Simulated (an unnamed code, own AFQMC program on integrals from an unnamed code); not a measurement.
# CH₄Ge (triplet): quantum Monte Carlo beside coupled cluster, cc-pVTZ, part 2 of 2

unnamed code, Gaussian basis, and an in-house AFQMC program on its integrals; all values are calculated; cc-pVTZ, frozen cores. The steps go on from the part before.

## 9. wB97M-V (unrestricted)

The input, in.yaml:

```yaml
crystal:
  periodic: [false, false, false]
  atoms:
    - {symbol: Ge, position_ang: [0.000000, 0.000000, 0.273860]}
    - {symbol: C, position_ang: [0.000000, 0.000000, -1.494741]}
    - {symbol: H, position_ang: [0.000000, 1.285282, 1.096845]}
    - {symbol: H, position_ang: [0.000000, -1.285282, 1.096845]}
    - {symbol: H, position_ang: [0.000000, 0.923283, -2.059354]}
    - {symbol: H, position_ang: [0.000000, -0.923283, -2.059354]}
basis:
  gaussian: {orbitals: cc-pVTZ}
magnetization: {spin_polarized: true, initial_magnetization: 2}
hamiltonian: {xc: {name: wB97M-V}}
output: {orbitals: {seedname: orbitals}}
```

Command:

```
> dft run in.yaml --threads 1 --pin off --events-out ev --progress --plain --max-ram 5632MiB --backend cpu
```

Log (excerpt; [...] marks lines left out):

```text
Functional definition: wB97M-V
  name "wB97M-V"
  cite "Mardirossian & Head-Gordon, J. Chem. Phys. 144, 214110 (2016) doi:10.1063/1.4952647"
  cite "Becke, J. Chem. Phys. 107, 8554 (1997) doi:10.1063/1.475007"
  cite "Vydrov & Van Voorhis, J. Chem. Phys. 133, 244103 (2010) doi:10.1063/1.3521275"
  # Of w^i u^j: cxij and so on, Table III.
[...]
  gx(w, u) = 1 - cx + cx01*u + cx10*w
  gss(w, u) = css00 + css04*u^4 + css10*w + css20*w^2 + css43*w^4*u^3
  gos(w, u) = cos00 + cos10*w + (cos20 + cos21*u)*w^2 + (cos60 + cos61*u)*w^6
[...]
      + integral(e_c_pw_mod_opposite_spin*gos(b97_w_opposite, b97_u_opposite)) + vv10(b, c)
811 factors; their error is unknown
194 factors; integrals over basis functions are off by at most 9.2e-6 eV
[...]
mean field -57613.47014538 eV, -2117.2559760302 hartree, gradient 6.6e-5 eV, S^2 2.006483; 0 other end points of the search recorded, 0 dependent functions left out
reference -57613.47018676 eV, -2117.2559775506 hartree; 22, 20 occupied and 107, 109 virtual orbitals, 811 factors
Total energy: -57613.47018676 eV, -2117.2559775506 hartree
```

Run time: 10 s. Hardware: 1 thread of AMD EPYC 7R13 (Zen 3), shared host; peak memory 2.1 GiB.

From the report: ⟨S²⟩ of the determinant 2.006 (pure triplet: 2.00).

## 10. B2PLYP (unrestricted)

in.yaml: that of step 9 with these lines changed.

```diff
@@ -12,3 +12,3 @@
 magnetization: {spin_polarized: true, initial_magnetization: 2}
-hamiltonian: {xc: {name: wB97M-V}}
-output: {orbitals: {seedname: orbitals}}
+hamiltonian: {xc: {name: B2PLYP}}
+correlation: {electrons: outside_noble_gas}
```

Same command.

Log (excerpt; [...] marks lines left out):

```text
Functional definition: B2PLYP
  name "B2PLYP"
  cite "Grimme, J. Chem. Phys. 124, 034108 (2006) doi:10.1063/1.2148954"
  cite "Becke, Phys. Rev. A 38, 3098 (1988) doi:10.1103/PhysRevA.38.3098"
  cite "Lee, Yang & Parr, Phys. Rev. B 37, 785 (1988) doi:10.1103/PhysRevB.37.785"
[...]
752 factors; integrals over basis functions are off by at most 1.1e-3 eV
[...]
mean field -57602.91564401 eV, -2116.8681052587 hartree, gradient 3.8e-6 eV, S^2 2.012641; 0 other end points of the search recorded, 0 dependent functions left out
15 core orbitals not correlated: weight in the atoms' cores, before any rotation towards them, 0.997 or more for the frozen orbitals, at most 0.002 for the correlated occupied ones
reference -57602.91578334 eV, -2116.8681103792 hartree; 7, 5 occupied and 107, 109 virtual orbitals, 752 factors
second order -8.24072289 eV of doubles, -0.00000000 eV of singles
Total energy: -57605.14077852 eV, -2116.9498774440 hartree
```

It took 4.8 s on 1 thread of AMD EPYC 7R13 (Zen 3), shared host; peak memory 2.1 GiB.

From the report: ⟨S²⟩ of the determinant 2.013 (pure triplet: 2.00).

## 11. Phaseless AFQMC, CISD trial on UHF

It reads the integrals that the CCSD(T) run on this determinant wrote.

Command:

```
> afqmc ham --method phaseless --trial cisd --walkers 200 --populations 10 --least-time 60 --time-step 0.005 --steps-per-block 50 --equilibration-blocks 28 --max-blocks 4000 --target-error 0.00021 --factor-cut 1e-05 --start spin_pure --seed 7690 --release-times 0.24,0.51,0.99,1.62,2.4 --release-step 0.03 --release-every 3 --taylor-order 6
```

Log:

```text
orbitals 114  electrons 7 5  factors 708 of 752
reference energy -2115.48760849 Eh
CCSD correlation -0.28382846 Eh in 10 cycles, weight of the determinant in the CISD state 0.8813
energy of the start -2115.770260 Eh
 block  time / (1/Eh)  mean weight  energy / Eh
     1     0.250  1.0003  -2115.768261
     2     0.500  1.0002  -2115.770220
     3     0.750  0.9979  -2115.774173
     4     1.000  1.0011  -2115.777559
     5     1.250  0.9990  -2115.778067
     6     1.500  0.9998  -2115.778264
     7     1.750  0.9991  -2115.781303
     8     2.000  1.0006  -2115.779740
     9     2.250  0.9988  -2115.777799
    10     2.500  1.0002  -2115.781464
    13     3.250  0.9991  -2115.780234
    19     4.750  0.9997  -2115.781290
    25     6.250  0.9987  -2115.782035
    31     7.750  1.0006  -2115.783329
    37     9.250  0.9999  -2115.777711
    43    10.750  1.0012  -2115.776201
    49    12.250  0.9986  -2115.781446
    55    13.750  0.9989  -2115.784027
    61    15.250  1.0002  -2115.778983
    67    16.750  1.0009  -2115.779820
    73    18.250  1.0012  -2115.782911
    79    19.750  0.9991  -2115.790424
    85    21.250  1.0010  -2115.782791
    91    22.750  1.0000  -2115.778116
    97    24.250  1.0018  -2115.781238
   103    25.750  0.9992  -2115.780157
   109    27.250  0.9997  -2115.782243
   115    28.750  1.0003  -2115.779042
   121    30.250  1.0005  -2115.783301
   127    31.750  0.9983  -2115.779813
   133    33.250  0.9992  -2115.779752
   139    34.750  0.9980  -2115.780754
   145    36.250  1.0010  -2115.781709
   151    37.750  0.9989  -2115.783589
   157    39.250  1.0010  -2115.782330
   163    40.750  1.0002  -2115.787383
   169    42.250  0.9991  -2115.783930
   175    43.750  0.9999  -2115.782583
   181    45.250  1.0015  -2115.781797
   187    46.750  0.9998  -2115.782665
   193    48.250  1.0006  -2115.779149
   199    49.750  1.0003  -2115.782601
   205    51.250  1.0011  -2115.782389
   211    52.750  0.9996  -2115.782313
   217    54.250  1.0007  -2115.780975
   223    55.750  0.9982  -2115.780157
   229    57.250  1.0010  -2115.786316
   235    58.750  1.0008  -2115.783278
   241    60.250  0.9999  -2115.781144
   247    61.750  1.0009  -2115.785253
   253    63.250  1.0014  -2115.779915
   259    64.750  0.9999  -2115.780049
   265    66.250  0.9992  -2115.781174
   271    67.750  1.0000  -2115.783276
   277    69.250  1.0011  -2115.783681
error from the spread of 10 populations
released: time / (1/Eh)  energy / Eh  error  mean overlap
  0.24  -2115.781485  0.000243  1.0034
  0.51  -2115.781604  0.000200  1.0016
  0.99  -2115.781613  0.000170  1.0009
  1.62  -2115.781919  0.000163  1.0005
  2.40  -2115.781614  0.000158  1.0068
energy -2115.781824 +/- 0.000208 Eh
```

Energy -57573.3564 ± 0.0057 eV. Caveats: constraint bias not in the error.

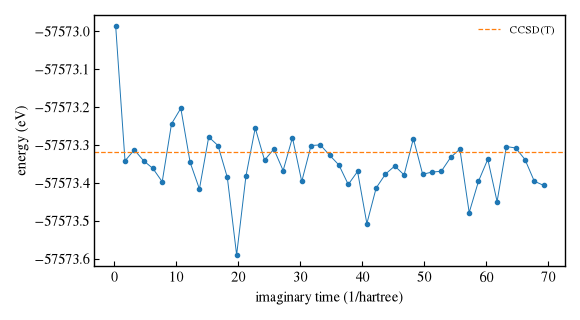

Block energies along the walk.

## 12. Phaseless AFQMC, single-determinant trial on UHF

It reads the integrals that the CCSD(T) run on this determinant wrote.

Command:

```
> afqmc ham --method phaseless --trial hf --walkers 200 --populations 10 --least-time 40 --time-step 0.005 --steps-per-block 20 --equilibration-blocks 112 --max-blocks 4000 --target-error 0.0010500000000000002 --factor-cut 1e-05 --start spin_pure --seed 4166 --taylor-order 6
```

Log:

```text
orbitals 114  electrons 7 5  factors 708 of 752
reference energy -2115.48760849 Eh
CCSD correlation -0.28382846 Eh in 10 cycles, weight of the determinant in the CISD state 0.8813
energy of the start -2115.488185 Eh
 block  time / (1/Eh)  mean weight  energy / Eh
     1     0.100  0.9997  -2115.560703
     2     0.200  1.0007  -2115.608940
     3     0.300  1.0011  -2115.643726
     4     0.400  1.0018  -2115.677911
     5     0.500  1.0027  -2115.694945
     6     0.600  1.0014  -2115.707395
     7     0.700  1.0000  -2115.715838
     8     0.800  1.0006  -2115.733462
     9     0.900  0.9992  -2115.738178
    10     1.000  1.0005  -2115.745440
    22     2.200  1.0005  -2115.772195
    43     4.300  0.9983  -2115.782373
    64     6.400  0.9981  -2115.785538
    85     8.500  0.9988  -2115.757065
   106    10.600  1.0006  -2115.765085
   127    12.700  1.0009  -2115.765066
   148    14.800  0.9980  -2115.781223
   169    16.900  0.9990  -2115.779819
   190    19.000  1.0002  -2115.781688
   211    21.100  1.0008  -2115.798780
   232    23.200  0.9978  -2115.795092
   253    25.300  1.0013  -2115.796276
   274    27.400  0.9995  -2115.766560
   295    29.500  1.0011  -2115.772022
   316    31.600  1.0001  -2115.801428
   337    33.700  0.9995  -2115.772502
   358    35.800  0.9974  -2115.775142
   379    37.900  0.9992  -2115.782373
   400    40.000  1.0006  -2115.782020
   421    42.100  0.9991  -2115.804182
   442    44.200  0.9963  -2115.770966
   463    46.300  1.0007  -2115.768437
   484    48.400  0.9973  -2115.769911
   505    50.500  0.9999  -2115.788995
   526    52.600  1.0007  -2115.773470
   547    54.700  0.9980  -2115.782518
   568    56.800  1.0002  -2115.773252
   589    58.900  0.9993  -2115.769146
   610    61.000  0.9981  -2115.795151
   631    63.100  1.0005  -2115.768229
   652    65.200  0.9994  -2115.771933
   673    67.300  1.0014  -2115.768325
   694    69.400  1.0000  -2115.762032
   715    71.500  1.0005  -2115.788936
   736    73.600  0.9988  -2115.778964
   757    75.700  1.0011  -2115.772384
   778    77.800  1.0007  -2115.773650
   799    79.900  0.9973  -2115.787771
   820    82.000  0.9989  -2115.773466
   841    84.100  0.9992  -2115.795024
   862    86.200  0.9973  -2115.774379
error from the spread of 10 populations
energy -2115.780196 +/- 0.001361 Eh
```

Energy -57573.3121 ± 0.0370 eV. Caveats: constraint bias not in the error.

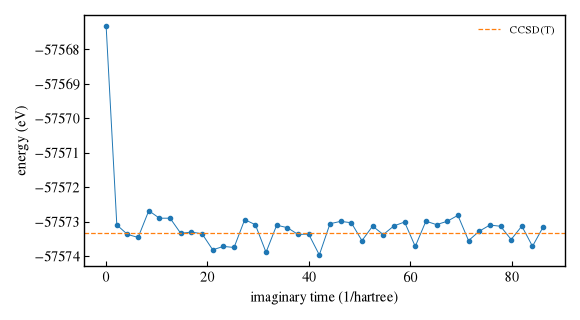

Block energies along the walk.

## 13. Free-projection AFQMC, CISD trial on UHF

It reads the integrals that the CCSD(T) run on this determinant wrote.

Command:

```
> afqmc ham --method free --trial cisd --walkers 200 --time-step 0.03 --max-blocks 4000 --target-error 0.00042 --factor-cut 1e-05 --seed 4480 --times 0,0.21,0.42,0.81,1.2,1.8,2.4,3 --taylor-order 8
```

Log:

```text
orbitals 114  electrons 7 5  factors 708 of 752
reference energy -2115.48760849 Eh
CCSD correlation -0.28382846 Eh in 10 cycles, weight of the determinant in the CISD state 0.8813
repeat  energy at the last time / Eh  error
    10  -2115.784398  0.001078
    20  -2115.782245  0.000853
    30  -2115.781858  0.000678
    40  -2115.781505  0.000614
    50  -2115.781741  0.000566
    60  -2115.781974  0.000509
    70  -2115.782204  0.000453
    80  -2115.782193  0.000414
time / (1/Eh)  energy / Eh  error  mean overlap
  0.00  -2115.771334  0.000078  1.1342
  0.21  -2115.777024  0.000106  1.1255
  0.42  -2115.779012  0.000125  1.1245
  0.81  -2115.780748  0.000150  1.1181
  1.20  -2115.781390  0.000187  1.1125
  1.80  -2115.781679  0.000242  1.1119
  2.40  -2115.781925  0.000267  1.0997
  3.00  -2115.782190  0.000409  1.0768
energy -2115.782190 +/- 0.000409 Eh
```

Energy -57573.3664 ± 0.0111 eV. Caveats: remainder of the start not in the error.

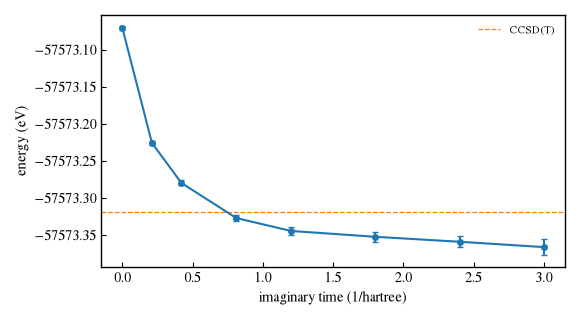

Energy against projection time, with error bars.

## 14. All levels side by side

On the UHF determinant, counted from CCSD(T) (a yardstick, not exact):

| level | energy (eV) | from CCSD(T) (kJ/mol) | statistical error (kJ/mol) |
| --- | --- | --- | --- |
| HF | -57565.3504 | +768.9 |  |
| MP2 | -57572.0998 | +117.7 |  |
| CCSD | -57573.0738 | +23.7 |  |
| CCSD(T) | -57573.3192 | 0.0 |  |
| Phaseless AFQMC, CISD trial, step 0.005, 200 walkers | -57573.3564 | -3.6 | 0.5 |
| Phaseless AFQMC, single-determinant trial, step 0.005, 200 walkers | -57573.3121 | +0.7 | 3.6 |
| Free-projection AFQMC, CISD trial, step 0.03, 200 walkers | -57573.3664 | -4.6 | 1.1 |

The functionals' totals stand on their own zeros and serve differences with other points: PBE -57607.258 eV; r2SCAN -57616.810 eV; PBE0 -57609.104 eV; B3LYP -57618.997 eV; wB97M-V -57613.470 eV; B2PLYP -57605.141 eV.

## 15. What came out

The summary covers parts 1 to 2.

| quantity | value |
| --- | --- |
| Phaseless AFQMC, CISD trial on UHF from CCSD(T) | -3.6 ± 0.5 kJ/mol |
| Phaseless AFQMC, single-determinant trial on UHF from CCSD(T) | +0.7 ± 3.6 kJ/mol |
| Free-projection AFQMC, CISD trial on UHF from CCSD(T) | -4.6 ± 1.1 kJ/mol |

In words: On UHF the phaseless walk with the CISD trial lies -3.6 kJ/mol from CCSD(T), 7 times its error bar. Free projection has no constraint; at the last time it gives -4.6 ± 1.1 kJ/mol, and from a start that isn't spin pure other spins can mix in. Error bars are statistical and leave out the constraint, the time step and what remains of the start.
